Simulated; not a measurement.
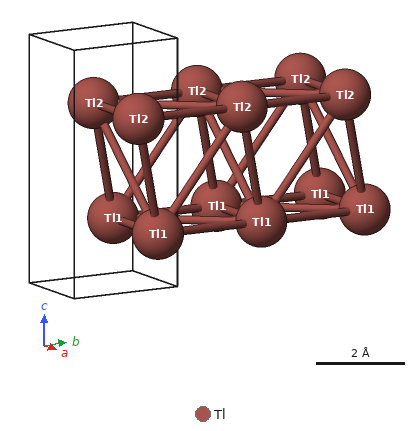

The input geometry (ball-and-stick view of the cell of the calculation, repeated 2 × 3 × 1, seen slightly off an axis; atoms are numbered from 1 in the order of the input). An atom can appear more than once, as a periodic image. Near neighbours in the periodic cell (some may lie outside the picture): Tl has 12 Tl at 3.48 to 3.50 Å.

## Geometry relaxation, with input and output: Tl (part 1 of 2)

System: Tl (2 atoms in the cell).
Method: DFT r2SCAN, scalar-relativistic, plane waves, PAW, no spin polarisation.

The structure was made by swapping elements on the sites of another compound; it need not be a known phase. It belongs to a series of runs on one base structure; here: Cu -> Tl on all its sites, cell and atoms relaxed. Figures and captions count atoms from 1; the log counts them from 0 in places.

### The input
```yaml
crystal:
  lattice:
    - [3.4808498355, 0.0, 0.0]
    - [-1.7404249177, 3.0145043843, 0.0]
    - [0.0, 0.0, 5.7279653591]
  atoms:
    - { symbol: Tl, position: [0.3333333333, 0.6666666667, 0.25] }
    - { symbol: Tl, position: [0.6666666667, 0.3333333333, 0.75] }
basis:
  ecutwfc: 500
kpoints:
  mp_grid: { grid: [12, 12, 8] }
hamiltonian:
  xc: r2scan
scf:
  occupations: { method: gaussian, width: 0.1 }
output:
  forces: true
  stress: true
  eigenvalues: true
relax:
  adjacent_minimum: "off"
  f_tol: 0.01
  max_steps: 60
  cell: { stress_tol: 0.1 }
```

Launched with:
```bash
dft run input.yaml --threads 1 --pin off --max-ram 2560MiB --backend cpu --events-out ev --progress --plain --runs-dir out
```

### Log
```
Engine: dft, x86_64-unknown-linux-gnu
Pseudopotentials: kind: paw
Pseudopotential: Tl, paw, valence charge 13, recommended cutoff 500 eV (meta_gga), Tl.paw
Functional definition: r2SCAN
  parameter k0 = 0.174
  parameter k1 = 0.065
  parameter a1 = 4.9479
  exchange = r2scan_x(k0 = k0, k1 = k1, a1 = a1)
  correlation = r2scan_c
Crystal: 2 atoms, lattice volume = 60.104 Å³
Basis set: ecut = 500 eV, 1521 PW (Γ), exchange–correlation on 108×108×180 points (64 copies of the dense FFT grid, shifted against one another)
Bands: 17, of which v1, the nominal top of the filled ones, is band 13 counted from 1 (12 counted from 0)
Symmetry: 24 space group operations
Space group: P63/mmc (ITA 194), of the structure as read, at distance tolerance 3.9e-5 Å
k-points: 95 of 1152
Non-local potential: Tl, projectors of the file, l = 0: 2, l = 1: 2, l = 2: 2, l = 3: 1
PAW form: soft (Blöchl's): semilocal exchange-correlation on the pseudo side does not see the compensation charge
PAW frozen core: Tl, regenerated for the run's functional (the file was generated under x = pbe(κ = 0.804, μ = 0.2195149727645171), c = pbe(β = 0.06672455060314922))
PAW one-centre angular grid: Tl, 590 points (default); XC on 160 Gauss nodes
Initial density: superposition of atomic densities (neutral atoms: chi_scale 0, normalization atom), corrected by the library's trained network
Initial wavefunctions: pseudopotential atomic-orbital guess
Functional: x = r2scan, c = r2scan; τ floored in thin density (d = 2e-4 eV/Å³)
SCF iter   1: F=—  HF=-22917.173425 eV  |F-HF|=—  |Δ(HF+E_count)|=         —  Δρ=8.03e-3  dr2=3.36e-2  dr2_τ=1.19e-2  ethr=1.77e-3  ⟨swp⟩=6.1  Hψ=8420  notcnv=0
preconditioner: auto → Kerker (q_TF=auto, 2.373 Å⁻¹)  [metal: Δε(μ)=0.023 eV  Ē_g=14.370 eV  σ=0.100 eV  W_gap=0.13  n_scr=22 (ndim 8)  ℏωp=24.4 eV  f_vac=0.000  D(μ)=1.02/eV (n_scr^D=2)]
SCF iter   2: F=—  HF=-22917.164143 eV  |F-HF|=—  |Δ(HF+E_count)|=   9.28e-3  Δρ=3.28e-3  dr2=6.47e-3  dr2_τ=5.13e-4  ethr=1.29e-4  ⟨swp⟩=2.7  Hψ=3757  notcnv=0  defer=5
SCF iter   3: F=—  HF=-22917.162557 eV  |F-HF|=—  |Δ(HF+E_count)|=   1.59e-3  Δρ=5.18e-4  dr2=2.37e-4  dr2_τ=5.17e-6  ethr=2.49e-5  ⟨swp⟩=2.0  Hψ=2691  notcnv=0  defer=5
SCF iter   4: F=—  HF=-22917.162764 eV  |F-HF|=—  |Δ(HF+E_count)|=   2.07e-4  Δρ=1.93e-4  dr2=2.78e-5  dr2_τ=2.08e-7  ethr=9.11e-7  ⟨swp⟩=2.0  Hψ=2815  notcnv=0  defer=5
SCF iter   5: F=—  HF=-22917.162786 eV  |F-HF|=—  |Δ(HF+E_count)|=   2.19e-5  Δρ=3.96e-5  dr2=7.99e-7  dr2_τ=5.41e-8  ethr=1.07e-7  ⟨swp⟩=3.0  Hψ=2883  notcnv=0  defer=5
SCF iter   6: F=—  HF=-22917.162788 eV  |F-HF|=—  |Δ(HF+E_count)|=   1.26e-6  Δρ=1.59e-5  dr2=2.33e-7  dr2_τ=4.09e-9  ethr=3.85e-10  ⟨swp⟩=6.3  Hψ=7615  notcnv=0
SCF iter   7: F=-22917.162788 eV  HF=-22917.162788 eV  |F-HF|=9.52e-9  |Δ(HF+E_count)|=   2.07e-7  Δρ=4.38e-6  dr2=1.75e-8  dr2_τ=3.53e-10  ethr=3.85e-10  ⟨swp⟩=5.1  Hψ=7353  notcnv=0
SCF 1 converged in 7 iterations: F = -22917.162788 eV  dr2 = 1.75e-8
  greatest PAW one-centre occupation: 0.960 electrons in one spin orbital (limit 2), on the Tl atom at site 1 (counted from 0), in its partial waves of l = 2
relax step   1: F+E_penalty+E_count = -22917.16278786 eV  Δ(F+E_penalty+E_count) = +0.000e0 eV  max|allowed force component| = 1.503e-17 eV/Å  Δτ_max = 0.0000 Å  P = -0.015 GPa  Ω = 60.104 Å³  (7 SCF iters, dr2 threshold 1.00e-7 eV, accepted)
Crystal: 2 atoms, lattice volume = 60.081 Å³
Initial density: handed on by an earlier stage of this run
Initial wavefunctions: those handed on with the density
iter 1 solved again at ethr=4.20e-7 eV; its pass at ethr=3.10e-3 eV (dr2=1.09e-4 eV) is discarded
SCF iter   1: F=—  HF=-22917.161712 eV  |F-HF|=—  |Δ(HF+E_count)|=         —  Δρ=3.20e-4  dr2=1.04e-4  dr2_τ=1.32e-3  ethr=4.20e-7  ⟨swp⟩=2.2  Hψ=10687  notcnv=0
preconditioner: auto → Kerker (q_TF=auto, 2.373 Å⁻¹)  [metal: Δε(μ)=0.031 eV  Ē_g=14.225 eV  σ=0.100 eV  W_gap=0.17  n_scr=22 (ndim 8)  ℏωp=24.4 eV  f_vac=0.000  D(μ)=1.01/eV (n_scr^D=2)]
SCF iter   2: F=—  HF=-22917.165123 eV  |F-HF|=—  |Δ(HF+E_count)|=   3.41e-3  Δρ=9.95e-5  dr2=2.91e-6  dr2_τ=2.69e-7  ethr=4.01e-7  ⟨swp⟩=2.1  Hψ=2872  notcnv=0
SCF iter   3: F=—  HF=-22917.165128 eV  |F-HF|=—  |Δ(HF+E_count)|=   4.65e-6  Δρ=6.61e-5  dr2=1.33e-6  dr2_τ=8.37e-8  ethr=7.69e-10  ⟨swp⟩=6.7  Hψ=8062  notcnv=0
SCF iter   4: F=-22917.165130 eV  HF=-22917.165130 eV  |F-HF|=2.53e-8  |Δ(HF+E_count)|=   1.97e-6  Δρ=6.52e-6  dr2=8.70e-9  dr2_τ=2.80e-9  ethr=7.69e-10  ⟨swp⟩=3.1  Hψ=6794  notcnv=0
SCF 2 converged in 4 iterations: F = -22917.165130 eV  dr2 = 8.70e-9
relax step   2: F+E_penalty+E_count = -22917.16512965 eV  Δ(F+E_penalty+E_count) = -2.342e-3 eV  max|allowed force component| = 3.816e-17 eV/Å  Δτ_max = 0.0000 Å  P = +0.005 GPa  Ω = 60.081 Å³  energy of the carried Pulay correction = +1.014e-6 eV  (4 SCF iters, dr2 threshold 2.00e-7 eV, accepted)
Crystal: 2 atoms, lattice volume = 60.217 Å³
Basis set: ecut = 500 eV, 1519 PW (Γ), exchange–correlation on 108×108×180 points (64 copies of the dense FFT grid, shifted against one another)
iter 1 solved again at ethr=1.49e-5 eV; its pass at ethr=3.10e-3 eV (dr2=3.87e-3 eV) is discarded
SCF iter   1: F=—  HF=-22917.027581 eV  |F-HF|=—  |Δ(HF+E_count)|=         —  Δρ=2.09e-3  dr2=3.99e-3  dr2_τ=6.82e-2  ethr=1.49e-5  ⟨swp⟩=1.8  Hψ=11282  notcnv=0
preconditioner: auto → Kerker (q_TF=auto, 2.372 Å⁻¹)  [metal: Δε(μ)=0.029 eV  Ē_g=14.212 eV  σ=0.100 eV  W_gap=0.16  n_scr=22 (ndim 8)  ℏωp=24.4 eV  f_vac=0.000  D(μ)=0.64/eV (n_scr^D=2)]
SCF iter   2: F=—  HF=-22917.173278 eV  |F-HF|=—  |Δ(HF+E_count)|=   1.46e-1  Δρ=6.87e-4  dr2=1.35e-4  dr2_τ=2.82e-5  ethr=1.49e-5  ⟨swp⟩=2.2  Hψ=3246  notcnv=0
SCF iter   3: F=—  HF=-22917.173526 eV  |F-HF|=—  |Δ(HF+E_count)|=   2.48e-4  Δρ=4.07e-4  dr2=5.36e-5  dr2_τ=4.29e-6  ethr=5.21e-7  ⟨swp⟩=2.9  Hψ=2896  notcnv=0
SCF iter   4: F=—  HF=-22917.173633 eV  |F-HF|=—  |Δ(HF+E_count)|=   1.07e-4  Δρ=8.73e-5  dr2=6.33e-6  dr2_τ=9.18e-8  ethr=2.06e-7  ⟨swp⟩=2.1  Hψ=2819  notcnv=0
SCF iter   5: F=—  HF=-22917.173639 eV  |F-HF|=—  |Δ(HF+E_count)|=   6.24e-6  Δρ=6.40e-5  dr2=3.20e-6  dr2_τ=5.12e-8  ethr=2.43e-8  ⟨swp⟩=2.0  Hψ=1902  notcnv=0
SCF iter   6: F=—  HF=-22917.173640 eV  |F-HF|=—  |Δ(HF+E_count)|=   7.74e-7  Δρ=3.89e-5  dr2=1.30e-6  dr2_τ=1.38e-8  ethr=1.23e-8  ⟨swp⟩=1.0  Hψ=1615  notcnv=0
SCF iter   7: F=—  HF=-22917.173640 eV  |F-HF|=—  |Δ(HF+E_count)|=   2.83e-7  Δρ=2.19e-5  dr2=3.88e-7  dr2_τ=5.99e-9  ethr=4.99e-9  ⟨swp⟩=1.0  Hψ=1615  notcnv=0
SCF iter   8: F=-22917.173641 eV  HF=-22917.173641 eV  |F-HF|=4.64e-8  |Δ(HF+E_count)|=   1.28e-7  Δρ=1.25e-5  dr2=1.27e-7  dr2_τ=1.75e-9  ethr=7.69e-10  ⟨swp⟩=4.1  Hψ=5574  notcnv=0
SCF 3 converged in 8 iterations: F = -22917.173641 eV  dr2 = 1.27e-7
relax step   3: F+E_penalty+E_count = -22917.17364057 eV  Δ(F+E_penalty+E_count) = -8.511e-3 eV  max|allowed force component| = 5.782e-17 eV/Å  Δτ_max = 0.0000 Å  P = +0.053 GPa  Ω = 60.217 Å³  energy of the carried Pulay correction = -7.830e-7 eV  (8 SCF iters, dr2 threshold 2.00e-7 eV, accepted)
Crystal: 2 atoms, lattice volume = 60.811 Å³
Basis set: ecut = 500 eV, 1555 PW (Γ), exchange–correlation on 108×108×180 points (64 copies of the dense FFT grid, shifted against one another)
iter 1 solved again at ethr=6.87e-7 eV; its pass at ethr=3.10e-3 eV (dr2=1.79e-4 eV) is discarded
SCF iter   1: F=—  HF=-22917.165148 eV  |F-HF|=—  |Δ(HF+E_count)|=         —  Δρ=4.20e-4  dr2=1.65e-4  dr2_τ=2.85e-3  ethr=6.87e-7  ⟨swp⟩=2.0  Hψ=10576  notcnv=0
preconditioner: auto → Kerker (q_TF=auto, 2.368 Å⁻¹)  [metal: Δε(μ)=0.059 eV  Ē_g=14.159 eV  σ=0.100 eV  W_gap=0.32  n_scr=22 (ndim 8)  ℏωp=24.3 eV  f_vac=0.000  D(μ)=0.45/eV (n_scr^D=0)]
SCF iter   2: F=—  HF=-22917.173167 eV  |F-HF|=—  |Δ(HF+E_count)|=   8.02e-3  Δρ=1.58e-4  dr2=9.55e-6  dr2_τ=1.70e-6  ethr=6.33e-7  ⟨swp⟩=2.1  Hψ=2874  notcnv=0
SCF iter   3: F=—  HF=-22917.173177 eV  |F-HF|=—  |Δ(HF+E_count)|=   1.00e-5  Δρ=9.66e-5  dr2=4.64e-6  dr2_τ=1.64e-7  ethr=3.67e-8  ⟨swp⟩=2.0  Hψ=1900  notcnv=0
SCF iter   4: F=—  HF=-22917.173182 eV  |F-HF|=—  |Δ(HF+E_count)|=   4.58e-6  Δρ=2.58e-5  dr2=4.01e-7  dr2_τ=6.80e-9  ethr=1.79e-8  ⟨swp⟩=2.9  Hψ=2863  notcnv=0
SCF iter   5: F=—  HF=-22917.173182 eV  |F-HF|=—  |Δ(HF+E_count)|=   2.51e-7  Δρ=1.54e-5  dr2=1.70e-7  dr2_τ=4.02e-9  ethr=1.54e-9  ⟨swp⟩=1.9  Hψ=1851  notcnv=0
SCF iter   6: F=—  HF=-22917.173182 eV  |F-HF|=—  |Δ(HF+E_count)|=   2.72e-8  Δρ=8.55e-6  dr2=5.10e-8  dr2_τ=6.74e-10  ethr=6.55e-10  ⟨swp⟩=1.3  Hψ=1953  notcnv=0
SCF iter   7: F=-22917.173182 eV  HF=-22917.173182 eV  |F-HF|=5.72e-9  |Δ(HF+E_count)|=   1.34e-8  Δρ=3.92e-6  dr2=8.97e-9  dr2_τ=2.65e-10  ethr=1.00e-10  ⟨swp⟩=4.0  Hψ=5542  notcnv=0
the search or the solves at the SCF's close seem to have found levels that the self-consistency loop had missed (the run counts 1). By its estimate they hold under 1e-12 electrons; where the run keeps them, the occupations were computed again with them
SCF 4 converged in 7 iterations: F = -22917.173182 eV  dr2 = 8.97e-9
relax step   4: F+E_penalty+E_count = -22917.17318188 eV  Δ(F+E_penalty+E_count) = +4.587e-4 eV  max|allowed force component| = 3.238e-17 eV/Å  Δτ_max = 0.0000 Å  P = -0.225 GPa  Ω = 60.811 Å³  energy of the carried Pulay correction = -1.796e-5 eV  (7 SCF iters, dr2 threshold 2.60e-8 eV, rejected (line search))
Crystal: 2 atoms, lattice volume = 60.237 Å³
iter 1 solved again at ethr=2.28e-7 eV; its pass at ethr=3.10e-3 eV (dr2=5.92e-5 eV) is discarded
SCF iter   1: F=—  HF=-22917.168629 eV  |F-HF|=—  |Δ(HF+E_count)|=         —  Δρ=2.39e-4  dr2=4.92e-5  dr2_τ=1.65e-3  ethr=2.28e-7  ⟨swp⟩=3.0  Hψ=10851  notcnv=0
preconditioner: auto → Kerker (q_TF=auto, 2.372 Å⁻¹)  [metal: Δε(μ)=0.056 eV  Ē_g=14.194 eV  σ=0.100 eV  W_gap=0.31  n_scr=22 (ndim 8)  ℏωp=24.4 eV  f_vac=0.000  D(μ)=0.45/eV (n_scr^D=2)]
SCF iter   2: F=—  HF=-22917.173711 eV  |F-HF|=—  |Δ(HF+E_count)|=   5.08e-3  Δρ=1.07e-4  dr2=4.12e-6  dr2_τ=7.66e-7  ethr=1.89e-7  ⟨swp⟩=2.2  Hψ=2878  notcnv=0
SCF iter   3: F=—  HF=-22917.173713 eV  |F-HF|=—  |Δ(HF+E_count)|=   1.99e-6  Δρ=6.95e-5  dr2=2.02e-6  dr2_τ=6.62e-8  ethr=1.59e-8  ⟨swp⟩=2.0  Hψ=1898  notcnv=0
SCF iter   4: F=—  HF=-22917.173710 eV  |F-HF|=—  |Δ(HF+E_count)|=   3.15e-6  Δρ=1.31e-5  dr2=8.51e-8  dr2_τ=3.62e-9  ethr=7.77e-9  ⟨swp⟩=3.0  Hψ=2873  notcnv=0
SCF iter   5: F=—  HF=-22917.173710 eV  |F-HF|=—  |Δ(HF+E_count)|=   7.74e-8  Δρ=6.32e-6  dr2=2.91e-8  dr2_τ=7.30e-10  ethr=3.27e-10  ⟨swp⟩=2.1  Hψ=2025  notcnv=0
SCF iter   6: F=—  HF=-22917.173710 eV  |F-HF|=—  |Δ(HF+E_count)|=   2.07e-9  Δρ=3.28e-6  dr2=6.47e-9  dr2_τ=1.09e-10  ethr=1.12e-10  ⟨swp⟩=2.6  Hψ=2878  notcnv=0
SCF iter   7: F=—  HF=-22917.173710 eV  |F-HF|=—  |Δ(HF+E_count)|=   2.42e-9  Δρ=9.05e-7  dr2=4.06e-10  dr2_τ=2.61e-11  ethr=2.49e-11  ⟨swp⟩=2.8  Hψ=2835  notcnv=0
SCF iter   8: F=-22917.173710 eV  HF=-22917.173710 eV  |F-HF|=5.46e-11  |Δ(HF+E_count)|=  7.49e-10  Δρ=3.50e-7  dr2=7.49e-11  dr2_τ=1.48e-12  ethr=1.00e-12  ⟨swp⟩=4.6  Hψ=5789  notcnv=0
the search or the solves at the SCF's close seem to have found levels that the self-consistency loop had missed (the run counts 1). By its estimate they hold under 1e-12 electrons; where the run keeps them, the occupations were computed again with them
SCF 5 converged in 8 iterations: F = -22917.173710 eV  dr2 = 7.49e-11
relax step   5: F+E_penalty+E_count = -22917.17370991 eV  Δ(F+E_penalty+E_count) = -6.934e-5 eV  max|allowed force component| = 1.388e-17 eV/Å  Δτ_max = 0.0000 Å  P = +0.059 GPa  Ω = 60.237 Å³  energy of the carried Pulay correction = -1.199e-6 eV  (8 SCF iters, accepted)
Crystal: 2 atoms, lattice volume = 60.345 Å³
iter 1 solved again at ethr=4.68e-8 eV; its pass at ethr=3.10e-3 eV (dr2=1.22e-5 eV) is discarded
```

Cost: the r2SCAN cell relaxation behind this (2 atoms in its input) took 2.5 min of wall time on one thread of Intel Xeon at 2.5 GHz (Skylake/Cascade Lake), with a peak memory of 0.57 GiB. The host was shared with other jobs. The program was a development build.
